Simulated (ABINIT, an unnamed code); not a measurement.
# CsCaF3 (Pm-3m): bands and cutoff in G0W0 with ABINIT

Aim: raise bands and screening cutoff together for CsCaF3 (Pm-3m) and follow gap and time.

Method: LDA and many-body steps on it, plane waves, in ABINIT 10.8.3.

## (1) The starting structure

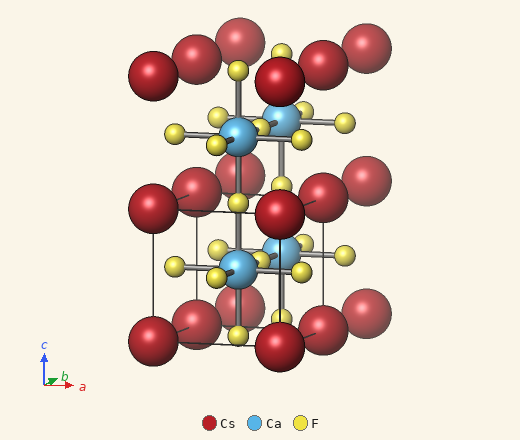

The cell as given, slightly off an axis (caesium red, calcium blue, fluorine yellow). 1×2×2 cells are drawn. Some periodic images of atoms are drawn too.

Coordinates:

```cif
data_structure
_symmetry_space_group_name_H-M 'P 1'
_symmetry_Int_Tables_number 1
_cell_length_a 4.5205
_cell_length_b 4.5205
_cell_length_c 4.5205
_cell_angle_alpha 90.000
_cell_angle_beta 90.000
_cell_angle_gamma 90.000
_cell_volume 92.38
loop_
_atom_site_label
_atom_site_type_symbol
_atom_site_fract_x
_atom_site_fract_y
_atom_site_fract_z
_atom_site_occupancy
Cs1 Cs 0.00000 0.00000 0.00000 1
Ca2 Ca 0.50000 0.50000 0.50000 1
F3 F 0.00000 0.50000 0.50000 1
F4 F 0.50000 0.00000 0.50000 1
F5 F 0.50000 0.50000 0.00000 1
```

The cell and positions are those that the Materials Project relaxed with its own functionals (PBE, PBE+U or r2SCAN), kept fixed. Spin-orbit coupling is left out unless a step names it.

## (2) Empty states on the mesh, 2×2×2 mesh, 186 bands

This step: ABINIT 10.8.3; DFT, LDA, plane waves, norm-conserving pseudopotentials.

The sums over transitions need many empty states on a uniform mesh; this step solves for them.

run.abi

```
acell 3*1.0 Angstrom
rprim 
  4.520531030000 0.000000000000 0.000000000000
  0.000000000000 4.520531030000 0.000000000000
  0.000000000000 0.000000000000 4.520531030000
ntypat 3
znucl 55 20 9
natom 5
typat 1 2 3 3 3
xred 
  0.000000000000 0.000000000000 0.000000000000
  0.500000000000 0.500000000000 0.500000000000
  0.000000000000 0.500000000000 0.500000000000
  0.500000000000 0.000000000000 0.500000000000
  0.500000000000 0.500000000000 0.000000000000
pp_dirpath "pseudos"
pseudos "Cs.upf, Ca.upf, F.upf"
ecut 36
ngkpt 2 2 2
nshiftk 1
shiftk 0 0 0
kptopt 1
chksymbreak 0
iscf -2
irdden 1
istwfk *1
nband 186
nbdbuf 16
tolwfr 1e-09
nstep 60
prtvol 0
indata_prefix "in"
outdata_prefix "out"
tmpdata_prefix "tmp"
```

The run is started by

```console
OMP_NUM_THREADS=1 mpirun -n 4 abinit run.abi > log
```

Numbers of over 12 decimals in the logs are rounded to 6 here.

The program printed:

```text
.Version 10.8.3 of ABINIT. v10.8.2 released Aug 2026.

 Symmetries : space group Pm -3 m (#221); Bravais cP (primitive cubic)
[... echo of the input left out ...]
== DATASET  1 ==================================================================
-   mpi_nproc: 4, omp_nthreads: 1 (-1 if OMP is not activated)

--- !DatasetInfo
iteration_state: {dtset: 1, }
dimensions: {natom: 5, nkpt: 4, mband: 186, nsppol: 1, nspinor: 1, nspden: 1, mpw: 6488, }
cutoff_energies: {ecut:  36.0, pawecutdg:  -1.0, }
[...]
2.72745    2.72825    2.72825    2.72825    2.73896    2.73896    2.73896    2.77099
   2.77099    2.77099    2.79465    2.79465    2.79466    2.82647    2.82686    2.86392
   2.86508    2.86565
 prteigrs : prtvol=0 or 1, do not print more k-points.

== END DATASET(S) ==============================================================
================================================================================

 -outvars: echo values of variables after computation  --------
            nband         186
             nkpt           4
          spgroup         221
 [... the other variables as echoed above ...]

 Calculation completed.
```

It took 57 s on 4 MPI ranks of Arm Neoverse V1, shared host; peak memory 0.43 GiB.

Numbers from this step:

```
gap                                                           : 6.840 eV
k of the valence top                                          : 0.5, 0.5, 0.5
k of the conduction bottom                                    : 0, 0, 0
least direct gap                                              : 6.864 eV
k points computed                                             : 4
lowest point of the top converged band, above the valence top : 74.0585 eV
```

On this mesh the gap is 6.840 eV.

The density comes from a self-consistent run that is not shown.

## (3) Screening, 2×2×2 mesh, 38 bands, screening to 62.6 eV

The RPA dielectric matrix is built and inverted for each q.

This step: RPA screening on LDA, plane waves, norm-conserving pseudopotentials.

Edit run.abi of step 2 so:

```diff
@@ -23,10 +23,11 @@
 chksymbreak 0
-iscf -2
-irdden 1
 istwfk *1
-nband 186
-nbdbuf 16
-tolwfr 1e-09
-nstep 60
-prtvol 0
+occopt 1
+irdwfk 1
+optdriver 3
+nband 38
+ecuteps 2.3
+inclvkb 2
+awtr 1
+symchi 1
 indata_prefix "in"
```

The program printed:

```text
.Version 10.8.3 of ABINIT. v10.8.2 released Aug 2026.

 Symmetries : space group Pm -3 m (#221); Bravais cP (primitive cubic)
[... echo of the input left out ...]
== DATASET  1 ==================================================================
-   mpi_nproc: 4, omp_nthreads: 1 (-1 if OMP is not activated)

--- !DatasetInfo
iteration_state: {dtset: 1, }
dimensions: {natom: 5, nkpt: 4, mband: 38, nsppol: 1, nspinor: 1, nspden: 1, mpw: 6488, }
cutoff_energies: {ecut:  36.0, pawecutdg:  -1.0, }
electrons: {nelect:   4.00000000E+01, charge:   0.00000000E+00, occopt:   1.00000000E+00, tsmear:   1.00000000E-02, }

 SCREENING: Calculation of the susceptibility and dielectric matrices

 Based on a program developped by R.W. Godby, V. Olevano, G. Onida, and L. Reining.
 Incorporated in ABINIT by V. Olevano, G.-M. Rignanese, and M. Torrent.
.Using double precision arithmetic ; gwpc =  8

[... cell and pseudopotentials left out ...]
--------------------------------------------------------------------------------

 ==== K-mesh for the wavefunctions ====
 Number of points in the irreducible wedge :     4
[... list of points left out ...]
 Together with 48 symmetry operations and time-reversal symmetry
 yields     8 points in the full Brillouin Zone.

 ==== Q-mesh for the screening function ====
 Number of points in the irreducible wedge :     4
[... list of points left out ...]
 Together with 48 symmetry operations and time-reversal symmetry
 yields     8 points in the full Brillouin Zone.

 setmesh: FFT mesh size selected  =    30x   30x   30
          total number of points  =        27000

 vcoul_init : cutoff-mode = AUXILIARY_FUNCTION
 q-points for optical limit:   1
     1)      0.000010    0.000020    0.000030

- screening: taking advantage of time-reversal symmetry
- Maximum band index for partially occupied states nbvw = 20
- Remaining bands to be divided among processors   nbcw = 18
- Number of bands treated by each node ~4

 Number of electrons calculated from density =   40.0000; Expected =   40.0000
 average of density, n =  0.064165
 r_s =    1.5495
 omega_plasma =   24.4345 [eV]

 calculating chi0 at frequencies [eV] :
  1    0.000000E+00    0.000000E+00
  2    0.000000E+00    2.443448E+01

--------------------------------------------------------------------------------
  q-point number  1        q = ( 0.000000, 0.000000, 0.000000) [r.l.u.]
--------------------------------------------------------------------------------
[... chi0 elements left out ...]
 For q-point:  0.000010 0.000020 0.000030
  dielectric constant =   2.2630
  dielectric constant without local fields =   2.4615

  Average fulfillment of the sum rule on Im[epsilon] for q-point    1 :     19.71  [%]
[... wings left out ...]
  q-point number  2        q = ( 0.500000, 0.000000, 0.000000) [r.l.u.]
--------------------------------------------------------------------------------
[... chi0 elements left out ...]
  Average fulfillment of the sum rule on Im[epsilon] for q-point    2 :     28.97  [%]

 [... 2 further q-points ...]
```

It took 6.5 s on 4 MPI ranks; peak memory 0.6 GiB; 26 s of CPU time.

This step gave:

| Quantity | Value |
| --- | --- |
| ε∞ with local fields, on this mesh, along the program's q direction | 2.263 |
| the same without local fields | 2.462 |
| plasma frequency | 24.43 eV |
| plane waves in the screening matrix | 93 |

Local fields lower ε∞ by 8 %. On a Γ-centred mesh this coarse the value itself is usually too large, while a short band sum pulls it down.

## (4) 38 bands, 62.6 eV

The self-energy is evaluated for the states that the input lists, and the levels follow from it, in one-shot runs by the linearised quasiparticle equation.

This step: G0W0 on LDA, plane waves, norm-conserving pseudopotentials.

Edit run.abi of step 3 so:

```diff
@@ -26,8 +26,17 @@
 irdwfk 1
-optdriver 3
+optdriver 4
 nband 38
+gwcalctyp 0
+ecutsigx 36
+symsigma 1
+nkptgw 2
+kptgw 
+  0.5000000000 0.5000000000 0.5000000000
+  0.0000000000 0.0000000000 0.0000000000
+bdgw 
+  18 23
+  18 23
 ecuteps 2.3
-inclvkb 2
-awtr 1
-symchi 1
+irdscr 1
+ppmodel 1
 indata_prefix "in"
```

The program printed:

```text
.Version 10.8.3 of ABINIT. v10.8.2 released Aug 2026.

 Symmetries : space group Pm -3 m (#221); Bravais cP (primitive cubic)
[... echo of the input left out ...]
== DATASET  1 ==================================================================
-   mpi_nproc: 4, omp_nthreads: 1 (-1 if OMP is not activated)

--- !DatasetInfo
iteration_state: {dtset: 1, }
dimensions: {natom: 5, nkpt: 4, mband: 38, nsppol: 1, nspinor: 1, nspden: 1, mpw: 6488, }
cutoff_energies: {ecut:  36.0, pawecutdg:  -1.0, }
electrons: {nelect:   4.00000000E+01, charge:   0.00000000E+00, occopt:   1.00000000E+00, tsmear:   1.00000000E-02, }

 SIGMA: Calculation of the GW corrections

 Based on a program developped by R.W. Godby, V. Olevano, G. Onida, and L. Reining.
 Incorporated in ABINIT by V. Olevano, G.-M. Rignanese, and M. Torrent.
.Using double precision arithmetic ; gwpc =  8

[... cell and pseudopotentials left out ...]
--------------------------------------------------------------------------------

 ==== K-mesh for the wavefunctions ====
 Number of points in the irreducible wedge :     4
[... list of points left out ...]
 Together with 48 symmetry operations and time-reversal symmetry
 yields     8 points in the full Brillouin Zone.

 ==== Q-mesh for screening function ====
 Number of points in the irreducible wedge :     4
[... list of points left out ...]
 Together with 48 symmetry operations and time-reversal symmetry
 yields     8 points in the full Brillouin Zone.

 vcoul_init : cutoff-mode = AUXILIARY_FUNCTION
 q-points for optical limit:   1
     1)      0.000010    0.000020    0.000030
 setmesh: FFT mesh size selected  =    48x   48x   48
          total number of points  =       110592

 Number of electrons calculated from density =   40.0000; Expected =   40.0000
 average of density, n =  0.064165
 r_s =    1.5495
 omega_plasma =   24.4345 [eV]

 === KS Band Gaps ===
  >>>> For spin  1
   Minimum direct gap =   6.8644 [eV], located at k-point      :   0.0000  0.0000  0.0000
   Fundamental gap    =   6.8403 [eV], Top of valence bands at :   0.5000  0.5000  0.5000
                                       Bottom of conduction at :   0.0000  0.0000  0.0000
 SIGMA fundamental parameters:
 PLASMON POLE MODEL  1
 number of plane-waves for SigmaX                 6451
 number of plane-waves for SigmaC and W             93
 number of plane-waves for wavefunctions          6451
 number of bands                                    38
 number of independent spin polarizations            1
 number of spinorial components                      1
 number of k-points in IBZ                           4
 number of q-points in IBZ                           4
 number of symmetry operations                      48
 number of k-points in BZ                            8
 number of q-points in BZ                            8
 number of frequencies for dSigma/dE                 9
 frequency step for dSigma/dE [eV]                0.25
 number of omega for Sigma on real axis              0
 max omega for Sigma on real axis  [eV]           0.00
 zcut for avoiding poles [eV]                     0.10

 EPSILON^-1 parameters (SCR file):
 dimension of the eps^-1 matrix on file             93
 dimension of the eps^-1 matrix used                93
 number of plane-waves for wavefunctions          6451
 number of bands                                    38
 number of q-points in IBZ                           4
 number of frequencies                               2
 number of real frequencies                          1
 number of imag frequencies                          1

 matrix elements of self-energy operator (all in [eV])

 Perturbative Calculation

--- !SelfEnergy_ee
iteration_state: {dtset: 1, }
kpoint     : [   0.500,    0.500,    0.500, ]
spin       : 1
KS_gap     :    8.824
QP_gap     :   13.663
Delta_QP_KS:    4.839
data: !SigmaeeData |
     Band     E0 <VxcDFT>   SigX SigC(E0)      Z dSigC/dE  Sig(E)    E-E0       E
       18   0.152 -21.956 -29.477   4.834   0.791  -0.265 -24.080  -2.124  -1.972
       19   0.152 -21.956 -29.477   4.834   0.791  -0.265 -24.080  -2.124  -1.972
       20   0.152 -21.956 -29.477   4.834   0.791  -0.265 -24.080  -2.124  -1.972
       21   8.976  -9.539  -4.486  -2.011   0.892  -0.121  -6.824   2.715  11.691
       22   8.976  -9.539  -4.486  -2.011   0.892  -0.121  -6.824   2.715  11.691
       23   8.976  -9.539  -4.486  -2.011   0.892  -0.121  -6.824   2.715  11.691

--- !SelfEnergy_ee
iteration_state: {dtset: 1, }
kpoint     : [   0.000,    0.000,    0.000, ]
spin       : 1
KS_gap     :    6.864
QP_gap     :   11.423
Delta_QP_KS:    4.558
data: !SigmaeeData |
     Band     E0 <VxcDFT>   SigX SigC(E0)      Z dSigC/dE  Sig(E)    E-E0       E
[...]
21   6.993  -9.484  -4.516  -2.180   0.893  -0.119  -6.993   2.491   9.484
       22   8.181  -8.906  -3.995  -2.018   0.892  -0.121  -6.325   2.581  10.762
       23   8.181  -8.906  -3.995  -2.018   0.892  -0.121  -6.325   2.581  10.762

== END DATASET(S) ==============================================================
================================================================================

 -outvars: echo values of variables after computation  --------
           etotal      0.0000000000E+00
            nband          38
             nkpt           4
          spgroup         221
 [... the other variables as echoed above ...]

 Calculation completed.
```

The job ended after 4.7 s (4 MPI ranks; peak memory 0.21 GiB; 18 s of CPU time).

Numbers from this step:

```
G0W0 gap on the points computed              : 11.42 eV
starting gap on the mesh                     : 6.840 eV
k of the valence top                         : 0, 0, 0
k of the conduction bottom                   : 0, 0, 0
Z at the valence top                         : 0.796
Z at the conduction bottom                   : 0.893
least direct G0W0 gap on the computed points : 11.42 eV
```

The gap on the mesh goes from 6.84 eV to 11.42 eV, a correction of +4.58 eV.

## (5) Screening, 2×2×2 mesh, 81 bands, screening to 114.3 eV

This step: RPA screening on LDA, plane waves, norm-conserving pseudopotentials.

Edit run.abi of step 4 so:

```diff
@@ -26,17 +26,8 @@
 irdwfk 1
-optdriver 4
-nband 38
-gwcalctyp 0
-ecutsigx 36
-symsigma 1
-nkptgw 2
-kptgw 
-  0.5000000000 0.5000000000 0.5000000000
-  0.0000000000 0.0000000000 0.0000000000
-bdgw 
-  18 23
-  18 23
-ecuteps 2.3
-irdscr 1
-ppmodel 1
+optdriver 3
+nband 81
+ecuteps 4.2
+inclvkb 2
+awtr 1
+symchi 1
 indata_prefix "in"
```

The program printed:

```text
.Version 10.8.3 of ABINIT. v10.8.2 released Aug 2026.

 Symmetries : space group Pm -3 m (#221); Bravais cP (primitive cubic)
[... echo of the input left out ...]
== DATASET  1 ==================================================================
-   mpi_nproc: 4, omp_nthreads: 1 (-1 if OMP is not activated)

--- !DatasetInfo
iteration_state: {dtset: 1, }
dimensions: {natom: 5, nkpt: 4, mband: 81, nsppol: 1, nspinor: 1, nspden: 1, mpw: 6488, }
cutoff_energies: {ecut:  36.0, pawecutdg:  -1.0, }
electrons: {nelect:   4.00000000E+01, charge:   0.00000000E+00, occopt:   1.00000000E+00, tsmear:   1.00000000E-02, }

 SCREENING: Calculation of the susceptibility and dielectric matrices

 Based on a program developped by R.W. Godby, V. Olevano, G. Onida, and L. Reining.
 Incorporated in ABINIT by V. Olevano, G.-M. Rignanese, and M. Torrent.
.Using double precision arithmetic ; gwpc =  8

[... cell and pseudopotentials left out ...]
--------------------------------------------------------------------------------

 ==== K-mesh for the wavefunctions ====
 Number of points in the irreducible wedge :     4
[... list of points left out ...]
 Together with 48 symmetry operations and time-reversal symmetry
 yields     8 points in the full Brillouin Zone.

 ==== Q-mesh for the screening function ====
 Number of points in the irreducible wedge :     4
[... list of points left out ...]
 Together with 48 symmetry operations and time-reversal symmetry
 yields     8 points in the full Brillouin Zone.

 setmesh: FFT mesh size selected  =    32x   32x   32
          total number of points  =        32768

 vcoul_init : cutoff-mode = AUXILIARY_FUNCTION
 q-points for optical limit:   1
     1)      0.000010    0.000020    0.000030

- screening: taking advantage of time-reversal symmetry
- Maximum band index for partially occupied states nbvw = 20
- Remaining bands to be divided among processors   nbcw = 61
- Number of bands treated by each node ~15

 Number of electrons calculated from density =   40.0000; Expected =   40.0000
 average of density, n =  0.064165
 r_s =    1.5495
 omega_plasma =   24.4345 [eV]

 calculating chi0 at frequencies [eV] :
  1    0.000000E+00    0.000000E+00
  2    0.000000E+00    2.443448E+01

--------------------------------------------------------------------------------
  q-point number  1        q = ( 0.000000, 0.000000, 0.000000) [r.l.u.]
--------------------------------------------------------------------------------
[... chi0 elements left out ...]
 For q-point:  0.000010 0.000020 0.000030
  dielectric constant =   2.3854
  dielectric constant without local fields =   2.6395

  Average fulfillment of the sum rule on Im[epsilon] for q-point    1 :     41.24  [%]
[... wings left out ...]
  q-point number  2        q = ( 0.500000, 0.000000, 0.000000) [r.l.u.]
--------------------------------------------------------------------------------
[... chi0 elements left out ...]
  Average fulfillment of the sum rule on Im[epsilon] for q-point    2 :     49.79  [%]

 [... 2 further q-points ...]
```

Run time: 13 s. Hardware: 4 MPI ranks; peak memory 0.92 GiB; 50 s of CPU time.

This step gave:

| Quantity | Value |
| --- | --- |
| ε∞ with local fields, on this mesh, along the program's q direction | 2.385 |
| the same without local fields | 2.639 |
| plasma frequency | 24.43 eV |
| plane waves in the screening matrix | 251 |

(Continued in part 2 of 2.)

[Paths, hosts, dates, memory and timing lines, banners, echoed tables and standing remarks are left out of the program output.]

[Logs are printed without paths, hosts, clocks, repeated set-up lines and the standing remarks that a program may print on its own settings, such as how far it seeks lower states.]

[Runs of the session that timed out or met a known fault of the program may be left out.]

[Hosts, paths, dates, database ids (printed as entryN), source tags and the programs' standing remarks are cut or masked in the printed files.]

[G0W0 gaps are taken among the corrected bands and points alone; a level outside them can change the order at an edge.]

[Where the unnamed code stands beside ABINIT at settings called matched, ABINIT's density can come from a denser mesh and the files from another edition; pairs whose starting gaps differed by over 0.03 eV were left out, so agreement reads better than it is.]
